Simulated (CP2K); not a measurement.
# revPBE-D3(BJ)/TZV2P-MOLOPT-PBE-GTH (core potential) run of H2S (SMILES S)

What is the energy change on altering one bond length of H2S at revPBE-D3(BJ)/TZV2P-MOLOPT-PBE-GTH (core potential)? 

The results are computed with CP2K 2026.2.

**What was measured.**

From NIST CCCBDB, for the gas: dipole moment 0.97 D.

The results are compared with them further down.

## (1) The system as given

The species is H2S (3 atoms), meant as a singlet with charge 0. SMILES: `S`. The shape is that of a PBE0-D4/def2-TZVP optimisation.

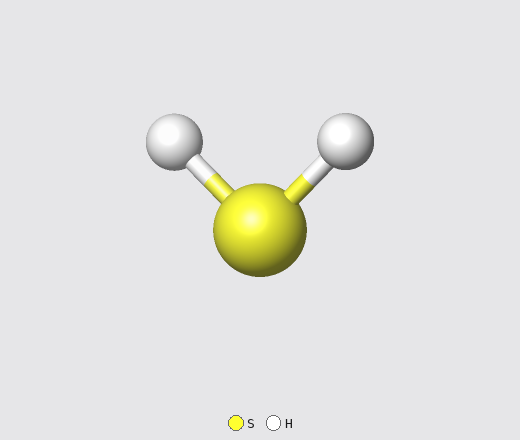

The structure, seen from a chosen angle (sulfur yellow, hydrogen white).

## (2) The energy at revPBE-D3(BJ)/TZV2P-MOLOPT-PBE-GTH (core potential)

The input, calc.inp:

```
&GLOBAL
  PROJECT_NAME calc
  RUN_TYPE ENERGY
  PRINT_LEVEL MEDIUM
&END GLOBAL
&FORCE_EVAL
  METHOD QUICKSTEP
  &DFT
    BASIS_SET_FILE_NAME BASIS_MOLOPT_UZH
    POTENTIAL_FILE_NAME POTENTIAL_UZH
    &QS
      METHOD GPW
      EPS_DEFAULT 1.0E-10
    &END QS
    &MGRID
      CUTOFF 400
      REL_CUTOFF 50
      NGRIDS 4
    &END MGRID
    &POISSON
      PERIODIC NONE
      POISSON_SOLVER MULTIPOLE
    &END POISSON
    ! self-consistent field
    &SCF
      SCF_GUESS ATOMIC
      EPS_SCF 1.0E-06
      MAX_SCF 80
      ADDED_MOS 3
      &DIAGONALIZATION
        ALGORITHM STANDARD
      &END DIAGONALIZATION
      &MIXING
        METHOD DIRECT_P_MIXING
        ALPHA 0.4
      &END MIXING
    &END SCF
    ! exchange and correlation
    &XC
      &XC_FUNCTIONAL
        &PBE
          PARAMETRIZATION REVPBE
        &END PBE
      &END XC_FUNCTIONAL
      &VDW_POTENTIAL
        POTENTIAL_TYPE PAIR_POTENTIAL
        &PAIR_POTENTIAL
          TYPE DFTD3(BJ)
          PARAMETER_FILE_NAME dftd3.dat
          REFERENCE_FUNCTIONAL revPBE
          R_CUTOFF 15
        &END PAIR_POTENTIAL
      &END VDW_POTENTIAL
    &END XC
    &PRINT
      &MOMENTS
        PERIODIC F
        REFERENCE COM
        MAX_MOMENT 1
      &END MOMENTS
      &MO ON
        ENERGIES T
        OCCUPATION_NUMBERS T
        NDIGITS 6
        &EACH
          QS_SCF 0
        &END EACH
        ADD_LAST NUMERIC
      &END MO
      &HIRSHFELD OFF
      &END HIRSHFELD
    &END PRINT
  &END DFT
  ! atoms, cell and kinds
  &SUBSYS
    ! box in angstrom
    &CELL
      ABC 8.1 8.7 7.7
      PERIODIC NONE
    &END CELL
    &COORD
      S      0.495500    -0.280600     0.243900
      H      0.097900     0.997700     0.162400
      H     -0.593400    -0.717100    -0.406300
    &END COORD
    &TOPOLOGY
      &CENTER_COORDINATES
      &END CENTER_COORDINATES
    &END TOPOLOGY
    &KIND S
      BASIS_SET TZV2P-MOLOPT-PBE-GTH-q6
      POTENTIAL GTH-PBE-q6
    &END KIND
    &KIND H
      BASIS_SET TZV2P-MOLOPT-PBE-GTH-q1
      POTENTIAL GTH-PBE-q1
    &END KIND
  &END SUBSYS
&END FORCE_EVAL
```

On the command line:

```sh
$ OMP_NUM_THREADS=1 cp2k.psmp -i calc.inp > calc.out 2>&1
```

Output:

```text
CP2K| version string:                                       CP2K version 2026.2
[...]
 GLOBAL| Method name                                                        CP2K
[...]
 GLOBAL| Run type                                                         ENERGY
[...]
 DFT| Spin restricted Kohn-Sham (RKS) calculation                            RKS
 DFT| Multiplicity                                                             1
[...]
 DFT| Charge                                                                   0
[...]
 FUNCTIONAL| PBE:
[...]
 QS| Method:                                                                 GPW
[...]
 QS| Density cutoff [a.u.]:                                                200.0
[...]
 QS| Relative density cutoff [a.u.]:                                        25.0
[...]
                             - Atoms:                                          3
[...]
                             - Spherical basis functions:                     57
[...]
 Number of electrons:                                                          8
[...]
     1 P_Mix/Diag. 0.40E+00    0.5     0.85674794       -11.2686478423 -1.13E+01
[...]
    12 DIIS/Diag.  0.44E-07    0.6     0.00000005       -11.4151642457 -3.39E-12
  *** SCF run converged in    12 steps ***
[...]
  Overlap energy of the core charge distribution:               0.00000024632879
  Self energy of the core charge distribution:                -26.98554130885641
  Core Hamiltonian energy:                                      6.35376462174517
  Hartree energy:                                              12.17242868215962
  Exchange-correlation energy:                                 -2.95359244571161
  Dispersion energy:                                           -0.00222404138232
  Total energy:                                               -11.41516424571676
[...]
                     Mulliken Population Analysis
 #  Atom  Element  Kind  Atomic population                           Net charge
       1     S        1          6.154810                             -0.154810
       2     H        2          0.923012                              0.076988
       3     H        2          0.922178                              0.077822
 # Total charge                              8.000000                  0.000000
[...]
  Dipole moment [Debye]
    X= -0.7628612E+00 Y=  0.4290041E+00 Z= -0.3777940E+00  Total=      0.9532734
 ENERGY| Total FORCE_EVAL ( QS ) energy [hartree]            -11.415164245716763
[...]
```

It took 7.5 s on 1 thread of Arm Neoverse V2, shared host; peak memory 0.5 GiB.

## (3) The distorted shape, same level

The input, gas.inp:

```
&GLOBAL
    PROJECT gas
    RUN_TYPE ENERGY
    PRINT_LEVEL MEDIUM
&END

&FORCE_EVAL
    METHOD Quickstep
    &DFT
        BASIS_SET_FILE_NAME BASIS_MOLOPT_UZH
        POTENTIAL_FILE_NAME POTENTIAL_UZH
        CHARGE 0
        MULTIPLICITY 1
        &QS
            METHOD GPW
            EPS_DEFAULT 1.0E-10
        &END
        &MGRID
            CUTOFF 400
            REL_CUTOFF 50
            NGRIDS 4
        &END
        &POISSON
            PERIODIC NONE
            POISSON_SOLVER MULTIPOLE
        &END
        &SCF
            SCF_GUESS ATOMIC
            EPS_SCF 1.0E-06
            MAX_SCF 100
            ADDED_MOS 3
            &DIAGONALIZATION
                ALGORITHM STANDARD
            &END
            &MIXING
                METHOD PULAY_MIXING
                ALPHA 0.4
                NBUFFER 4
            &END
        &END
        &XC
            &XC_FUNCTIONAL
                &PBE
                    PARAMETRIZATION REVPBE
                &END
            &END
            &VDW_POTENTIAL
                POTENTIAL_TYPE PAIR_POTENTIAL
                &PAIR_POTENTIAL
                    TYPE DFTD3(BJ)
                    PARAMETER_FILE_NAME dftd3.dat
                    REFERENCE_FUNCTIONAL revPBE
                    R_CUTOFF 15
                &END
            &END
        &END
        &PRINT
            &MOMENTS
                PERIODIC F
                REFERENCE COM
                MAX_MOMENT 1
            &END
            &MO ON
                ENERGIES T
                OCCUPATION_NUMBERS T
                NDIGITS 6
                &EACH
                    QS_SCF 0
                &END
                ADD_LAST NUMERIC
            &END
            &HIRSHFELD OFF
            &END
        &END
    &END
    &SUBSYS
        &CELL
            ABC [angstrom] 8.4 8.8 7.8
            PERIODIC NONE
        &END
        &COORD
            S      0.822132    -0.149665     0.438938
            H      0.424532     1.128635     0.357438
            H     -0.593400    -0.717100    -0.406300
        &END
        &TOPOLOGY
            &CENTER_COORDINATES
            &END
        &END
        &KIND S
            BASIS_SET TZV2P-MOLOPT-PBE-GTH-q6
            POTENTIAL GTH-PBE-q6
        &END
        &KIND H
            BASIS_SET TZV2P-MOLOPT-PBE-GTH-q1
            POTENTIAL GTH-PBE-q1
        &END
    &END
&END
```

On the command line:

```sh
$ OMP_NUM_THREADS=1 cp2k.psmp -i gas.inp > gas.out 2>&1
```

Output:

```text
CP2K| version string:                                       CP2K version 2026.2
[...]
 GLOBAL| Method name                                                        CP2K
[...]
 GLOBAL| Run type                                                         ENERGY
[...]
 DFT| Spin restricted Kohn-Sham (RKS) calculation                            RKS
 DFT| Multiplicity                                                             1
[...]
 DFT| Charge                                                                   0
[...]
 FUNCTIONAL| PBE:
[...]
 QS| Method:                                                                 GPW
[...]
 QS| Density cutoff [a.u.]:                                                200.0
[...]
 QS| Relative density cutoff [a.u.]:                                        25.0
[...]
                             - Atoms:                                          3
[...]
                             - Spherical basis functions:                     57
[...]
 Number of electrons:                                                          8
[...]
     1 NoMix/Diag. 0.40E+00    0.5     0.86469902       -11.2098197961 -1.12E+01
[...]
    14 Pulay/Diag. 0.40E+00    0.6     0.00000092       -11.3762346484 -7.32E-06
  *** SCF run converged in    14 steps ***
[...]
  Overlap energy of the core charge distribution:               0.00000012328415
  Self energy of the core charge distribution:                -26.98554130885641
  Core Hamiltonian energy:                                      6.15089768664439
  Hartree energy:                                              12.32809699542331
  Exchange-correlation energy:                                 -2.86732276858427
  Dispersion energy:                                           -0.00236537626404
  Total energy:                                               -11.37623464835287
[...]
                     Mulliken Population Analysis
 #  Atom  Element  Kind  Atomic population                           Net charge
       1     S        1          6.154720                             -0.154720
       2     H        2          0.913638                              0.086362
       3     H        2          0.931641                              0.068359
 # Total charge                              8.000000                 -0.000000
[...]
  Dipole moment [Debye]
    X= -0.7403590E+00 Y=  0.4412802E+00 Z= -0.3641348E+00  Total=      0.9356569
 ENERGY| Total FORCE_EVAL ( QS ) energy [hartree]            -11.376234648352874
[...]
```

Wall time 9.3 s (1 thread of Arm Neoverse V2, shared host); peak memory 0.71 GiB.

## (4) Outcome

At revPBE-D3(BJ)/TZV2P-MOLOPT-PBE-GTH (core potential):

| quantity | value |
| --- | --- |
| first shape: total energy | -11.41516 Eh |
| first shape: dipole moment | 0.95 D |
| first shape: HOMO energy | -6.12 eV |
| first shape: LUMO energy | -0.30 eV |
| first shape: HOMO–LUMO gap | 5.82 eV |
| first shape: dispersion energy | -5.84 kJ/mol |
| distorted shape: total energy | -11.37623 Eh |
| distorted shape: dipole moment | 0.94 D |
| distorted shape: HOMO energy | -6.08 eV |
| distorted shape: LUMO energy | -2.55 eV |
| distorted shape: HOMO–LUMO gap | 3.53 eV |
| distorted shape: dispersion energy | -6.21 kJ/mol |
| energy change with the S1–H3 bond stretched from 1.341 to 1.744 Å | 1.059 eV |

In words: With the S1–H3 bond stretched from 1.341 to 1.744 Å the energy rises by 1.06 eV (24 kcal/mol). The first shape isn't relaxed at this level, so the change isn't measured from a minimum. Experiment gives 0.97 D for the dipole moment (NIST CCCBDB), so the computed value is 0.02 D (1.7 %) too low.
